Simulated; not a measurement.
**Quasiparticle gap of Selenium (P3_121, 3 atoms a cell)**

How far does one-shot GW move the PBE gap of Selenium (P3_121, 3 atoms a cell)?

Calculated with an electronic-structure code; PBE, then G0W0 on it, plane waves, PAW.

**What was measured.**

- Gap 1.68 eV: quasiparticle gap from dI/dV; STS; 78 K; film (ultrathin trigonal Se film on Te film) (“Selenium / Tellurium Two-Dimensional Structures: from Isovalent Se Dopants in Te to Atomically Thin Se Films”, 2023, arxiv:2307.02723).

- Gap 1.95 ± 0.04 eV: optical gap from Tauc plot, consistent with EQE derivative; UV-vis absorption; film (evaporated film annealed at 200 C for 2 min) (“Ultrathin high band gap solar cells with improved efficiencies from the world’s oldest photovoltaic material”, 2017, pmc:5613033).

Report form: the programs' logs are mostly left out.

## 1. The structure

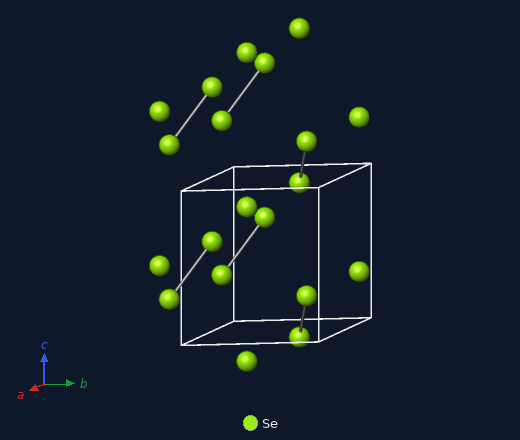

The starting structure, seen slightly off an axis (selenium green). 2×1×2 cells are drawn. Bonds to atoms that aren't drawn are left out. Some periodic images of atoms are drawn too.

Structure file:

```cif
data_structure
_symmetry_space_group_name_H-M 'P 1'
_symmetry_Int_Tables_number 1
_cell_length_a 4.3662
_cell_length_b 4.3662
_cell_length_c 4.9536
_cell_angle_alpha 90.000
_cell_angle_beta 90.000
_cell_angle_gamma 120.000
_cell_volume 81.78
loop_
_atom_site_label
_atom_site_type_symbol
_atom_site_fract_x
_atom_site_fract_y
_atom_site_fract_z
_atom_site_occupancy
Se1 Se 0.22540 0.00000 0.33333 1
Se2 Se 0.00000 0.22540 0.66667 1
Se3 Se 0.77460 0.77460 0.00000 1
```

The cell and positions come from the Crystallography Open Database and are kept as given unless a step says otherwise.

## 2. Bands along the symmetry lines

The cheap functional maps the bands first; the places of the edges decide which points the dearer methods must see.

This step: DFT, PBE, plane waves, PAW; PAW set soft_1.

input.yaml reads:

```yaml
crystal:
  lattice:
    - [4.3662, 0.0, 0.0]
    - [-2.1831, 3.781240118, 0.0]
    - [0.0, 0.0, 4.9536]
  atoms:
    - { symbol: Se, position: [0.2254, 0.0, 0.3333333333] }
    - { symbol: Se, position: [0.0, 0.2254, 0.6666666667] }
    - { symbol: Se, position: [0.7746, 0.7746, 0.0] }
kpoints:
  mp_grid: { grid: [6, 6, 6] }
  band_path:
    path:
      - [[0.0, 0.0, 0.0], [0.5, 0.0, 0.0], [0.33333333, 0.33333333, 0.0], [0.0, 0.0, 0.0], [0.0, 0.0, 0.5], [0.5, 0.0, 0.5], [0.33333333, 0.33333333, 0.5], [0.0, 0.0, 0.5]]
      - [[0.5, 0.0, 0.5], [0.5, 0.0, 0.0]]
      - [[0.33333333, 0.33333333, 0.5], [0.33333333, 0.33333333, 0.0]]
    npoints: 10
hamiltonian:
  xc: pbe
  pseudopotentials: { kind: paw, paw: { folder: soft_1 } }
scf:
  occupations: { method: fermi_dirac, width: 0.02 }
  n_extra_bands: 5
output:
  eigenvalues: true
  forces: true
  stress: true
  write_density: true
  write_potential: true
  elf: true
  volumetric_format: npy
```

Run with:

```
$ dft run input.yaml --threads 3 --pin off --max-ram 92160MiB --backend cuda --events-out ev --progress --plain --runs-dir out --devices 1 --max-vram 13GiB
```

Run time: 8.1 s. Hardware: 1 × NVIDIA H100 80GB HBM3 (shared by 6 runs) with 3 threads of AMD EPYC 7R13 (Zen 3), shared host; peak memory 0.96 GiB; 5.5 s of CPU time.

This step gave:

```
pressure             : 2.776 GPa
filled bands         : 24
gap                  : 1.022 eV
valence top at       : L
conduction bottom at : H
least direct gap     : 1.211 eV
```

The gap is indirect, with the least direct gap 0.19 eV higher.

The electronic bands at the labelled points (eV, zero at the top of the highest nominally filled band):

| point | band 21 | band 22 | band 23 | band 24 | band 25 | band 26 | band 27 | band 28 |
| --- | --- | --- | --- | --- | --- | --- | --- | --- |
| Γ | -3.77 | -2.06 | -2.06 | -0.42 | 1.87 | 1.87 | 2.15 | 6.16 |
| M | -3.46 | -2.91 | -1.79 | -1.01 | 1.92 | 2.31 | 4.10 | 5.27 |
| K | -2.84 | -2.84 | -2.71 | -1.65 | 3.05 | 3.05 | 3.71 | 5.88 |
| Γ | -3.77 | -2.06 | -2.06 | -0.42 | 1.87 | 1.87 | 2.15 | 6.16 |
| A | -3.40 | -1.56 | -1.56 | -1.14 | 1.20 | 1.20 | 1.27 | 6.27 |
| L | -4.26 | -1.94 | -1.39 | 0.00 | 1.64 | 2.70 | 2.95 | 6.26 |
| H | -4.96 | -1.00 | -0.23 | -0.23 | 1.02 | 2.70 | 2.70 | 6.65 |
| A | -3.40 | -1.56 | -1.56 | -1.14 | 1.20 | 1.20 | 1.27 | 6.27 |
| jump to L | -4.26 | -1.94 | -1.39 | 0.00 | 1.64 | 2.70 | 2.95 | 6.26 |
| M | -3.46 | -2.91 | -1.79 | -1.01 | 1.92 | 2.31 | 4.10 | 5.27 |
| jump to H | -4.96 | -1.00 | -0.23 | -0.23 | 1.02 | 2.70 | 2.70 | 6.65 |
| K | -2.84 | -2.84 | -2.71 | -1.65 | 3.05 | 3.05 | 3.71 | 5.88 |

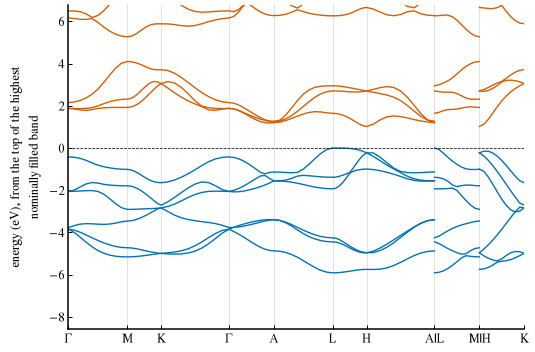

Electronic bands along the path; lines of filled and empty bands in two colours.

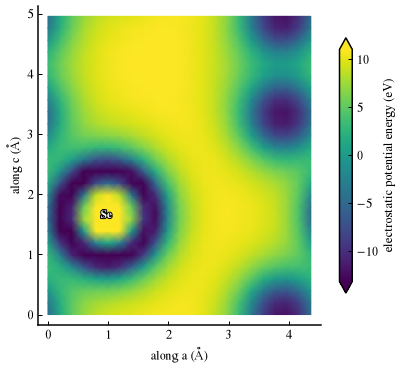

Electrostatic potential energy in the ac plane at fractional y = 0.000, with atoms of Se within 0.2 Å of it. With pseudopotentials it is smooth inside the atoms' cores, unlike the true potential.

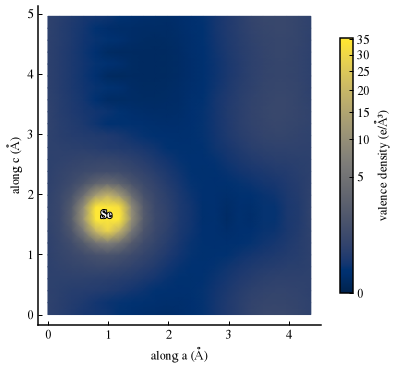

Valence density in the ac plane at fractional y = 0.000, with atoms of Se within 0.2 Å of it. It is the smooth field of the valence electrons, not physical close to the nuclei. The colour scale is stretched toward low values.

## 3. The quasiparticle correction

Now the one-shot GW correction: screening in the RPA, then the self-energy of the levels asked for. This step takes PAW set soft_1 files.

This step: G0W0 on PBE, plane waves, PAW; PAW set soft_1.

input.yaml, the sections that differ from step 2:

```yaml
kpoints:
  mp_grid: { grid: [6, 6, 4] }
scf:
  occupations: { method: fixed }
gw:
  n_empty_bands: 525
  ecut_chi: 200.0
  qp_bands: [v2, c2]
  qp_kpoints: band_edges
  screening: { model: contour_deformation }
# crystal, hamiltonian: as in step 2
# output: removed
```

Wall time 64 s (1 × NVIDIA H100 80GB HBM3 (shared by 6 runs) with 3 threads); peak memory 2.5 GiB.

This step gave:

| Item | Value |
| --- | --- |
| bands summed | 549 |
| RPA ε∞ on this mesh (eigenvalues) | 9.138, 9.138, 13.71 |
| plane waves in the screening matrix | 539 |
| q-points in the mesh | 144 |
| G0W0 gap on the mesh | 1.717 eV |
| k of the valence top | 0, -0.5, -0.5 |
| k of the conduction bottom | 0.3333, 0.3333, -0.5 |
| starting gap on the mesh | 1.022 eV |
| Z at the valence top | 0.7378 |
| Z at the conduction bottom | 0.7429 |
| least direct G0W0 gap on the computed points | 1.971 eV |

The gap on the mesh goes from 1.02 eV to 1.72 eV, a correction of +0.69 eV. Between the two edge states, bare exchange in place of the xc potential would open the gap by 5.37 eV, and correlation takes back 4.68 eV.

Limits: finite bands, cutoff and mesh; no spin-orbit coupling. v1 is the top filled band, c1 the lowest empty one. Levels before and after the correction, in eV, zero at the valence-band top of each column:

|  | conduction bottom | valence top |
| --- | --- | --- |
| Kohn-Sham | 1.02 | 0.00 |
| G0W0 | 1.72 | 0.00 |

|  | level | occupation | energy (eV) |
| --- | --- | --- | --- |
| Kohn-Sham | (0 -0.5 -0.5) v2 | 2 | -1.388 |
| Kohn-Sham | (0 -0.5 -0.5) v1 | 2 | 0.000 |
| Kohn-Sham | (0 -0.5 -0.5) c1 | 0 | 1.643 |
| Kohn-Sham | (0 -0.5 -0.5) c2 | 0 | 2.705 |
| Kohn-Sham | (0.333 0.333 -0.5) v2-v1 | 2 | -0.229 |
| Kohn-Sham | (0.333 0.333 -0.5) c1 | 0 | 1.022 |
| Kohn-Sham | (0.333 0.333 -0.5) c2 | 0 | 2.702 |
| G0W0 | (0 -0.5 -0.5) v2 | 2 | -1.411 |
| G0W0 | (0 -0.5 -0.5) v1 | 2 | 0.000 |
| G0W0 | (0 -0.5 -0.5) c1 | 0 | 2.327 |
| G0W0 | (0 -0.5 -0.5) c2 | 0 | 3.340 |
| G0W0 | (0.333 0.333 -0.5) v2-v1 | 2 | -0.254 |
| G0W0 | (0.333 0.333 -0.5) c1 | 0 | 1.717 |
| G0W0 | (0.333 0.333 -0.5) c2 | 0 | 3.434 |

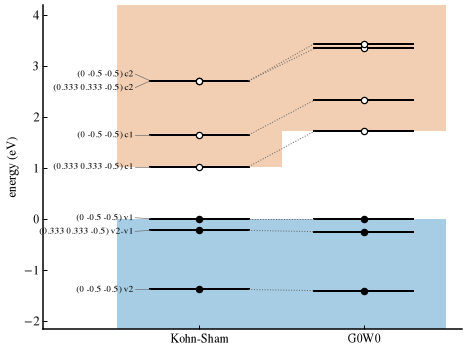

Levels before and after the correction. Shaded: valence and conduction bands. Filled marks are occupied levels, open marks empty ones.

Mean over the mesh in bins of 0.25 1/Å. The static inverse dielectric function, diagonal by length of q+G:

| length of q+G (Å⁻¹) | static inverse dielectric function, diagonal |
| --- | --- |
| 0.29 | 0.130 |
| 1.01 | 0.333 |
| 1.76 | 0.574 |
| 2.50 | 0.742 |
| 3.26 | 0.842 |
| 4.25 | 0.923 |
| 5.00 | 0.957 |
| 5.76 | 0.975 |
| 6.50 | 0.986 |
| 7.19 | 0.992 |

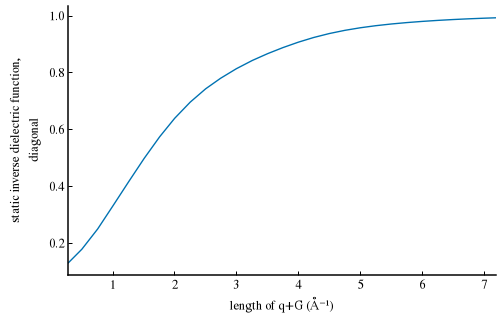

Static inverse dielectric function, diagonal, plotted against length of q+G.

The parts of the quasiparticle energy at the two band edges (eV; QP = start + Σx + Σc − Vxc):

| run | edge | start | Σx | Σc | Vxc | Z | QP |
| --- | --- | --- | --- | --- | --- | --- | --- |
| G0W0 | valence top | 6.53 | -17.31 | 1.00 | -15.67 | 0.74 | 5.89 |
| G0W0 | conduction bottom | 7.55 | -11.33 | -3.68 | -15.06 | 0.74 | 7.61 |

## 4. Spin-orbit coupling

Spin-orbit coupling can split or shift the edges; a non-collinear run measures by how much.

This step: DFT, PBE with spin-orbit coupling, plane waves, PAW; PAW set soft_1.

input.yaml reads:

```yaml
crystal:
  lattice:
    - [4.3662, 0.0, 0.0]
    - [-2.1831, 3.781240118, 0.0]
    - [0.0, 0.0, 4.9536]
  atoms:
    - { symbol: Se, position: [0.2254, 0.0, 0.3333333333] }
    - { symbol: Se, position: [0.0, 0.2254, 0.6666666667] }
    - { symbol: Se, position: [0.7746, 0.7746, 0.0] }
kpoints:
  mp_grid: { grid: [6, 6, 6] }
  band_path:
    path:
      - [0.0, 0.0, 0.0]
      - [0.5, 0.0, 0.0]
      - [0.33333333, 0.33333333, 0.0]
      - [0.0, 0.0, 0.5]
      - [0.5, 0.0, 0.5]
      - [0.33333333, 0.33333333, 0.5]
      - [0.349999997, 0.299999997, 0.5]
    npoints: 1
hamiltonian:
  xc: pbe
  pseudopotentials: { kind: paw_fr, paw: { folder: soft_1 } }
scf:
  occupations: { method: fermi_dirac, width: 0.02 }
  n_extra_bands: 10
magnetization:
  noncollinear: true
  spin_orbit: true
output:
  eigenvalues: true
  forces: true
  stress: true
```

Wall time 11 s (1 × NVIDIA H100 80GB HBM3 (shared by 6 runs) with 3 threads); peak memory 0.99 GiB.

Numbers from this step:

```
pressure             : 2.846 GPa
gap                  : 1.007 eV
valence top at       : L
conduction bottom at : H
least direct gap     : 1.127 eV
```

The gap stands −0.01 eV against PBE.

With spin-orbit coupling the PBE gap goes from 1.022 eV to 1.007 eV, a change of −0.015 eV, read at the same corners and edge points and on the mesh. Added to the G0W0 gap, 1.717 eV, it gives 1.702 eV.

## 5. Outcome

```yaml
pbe_gap: 1.02 eV, indirect
g0w0_gap_on_the_mesh: 1.72 eV, from k = (0.000, -0.500, -0.500) to k = (0.333, 0.333, -0.500)
with_the_spin_orbit_change: 1.70 eV
gw_settings: 6×6×4 mesh, 525 empty bands, screening to 200 eV, PAW set soft_1 files
known_limits: not at the basis limit
```

The correction moves the gap on the mesh from 1.02 eV to 1.72 eV (+0.69 eV): the valence edge shifts by −0.64 eV and the conduction edge by +0.06 eV on the run's own scale. Z is 0.74 and 0.74 at the edges, as usual for well-defined quasiparticles. The GW step took 64 s, about 7.9 times the 8.1 s of the PBE step. The run is at finite bands, cutoff and mesh; with a second rung (268 bands and 120 eV gave 1.71 eV, 549 bands and 200 eV 1.72 eV), a line in one over the bands estimates the limit at 1.72 eV on this mesh. Against experiment, by G0W0@PBE with the spin-orbit change: the gap of 1.70 eV lies +0.02 eV from the measured 1.68 eV (electronic, 78 K, 2023); the gap of 1.70 eV lies −0.25 eV from the measured 1.95 ± 0.04 eV (optical, 2017). An exciton line or allowed optical edge lies below the quasiparticle gap by the binding energy; a forbidden edge can push the onset above it. The step to the limit would move the fundamental gap by +0.01 eV. The calculation has static nuclei and no excitons; a measured gap holds zero-point and thermal motion, which mostly lowers it.

[Paths, hosts, dates, memory and timing lines, banners, echoed tables and standing remarks are left out of the program output.]

[Logs are printed without paths, hosts, clocks, repeated set-up lines and the standing remarks that a program may print on its own settings, such as how far it seeks lower states.]

[Runs of the session that timed out or met a known fault of the program may be left out.]

[Cells called generated may have been cut or substituted from an entry of the Crystallography Open Database or the Materials Project.]

[Hosts, paths, dates, database ids (printed as entryN), source tags and the programs' standing remarks are cut or masked in the printed files.]
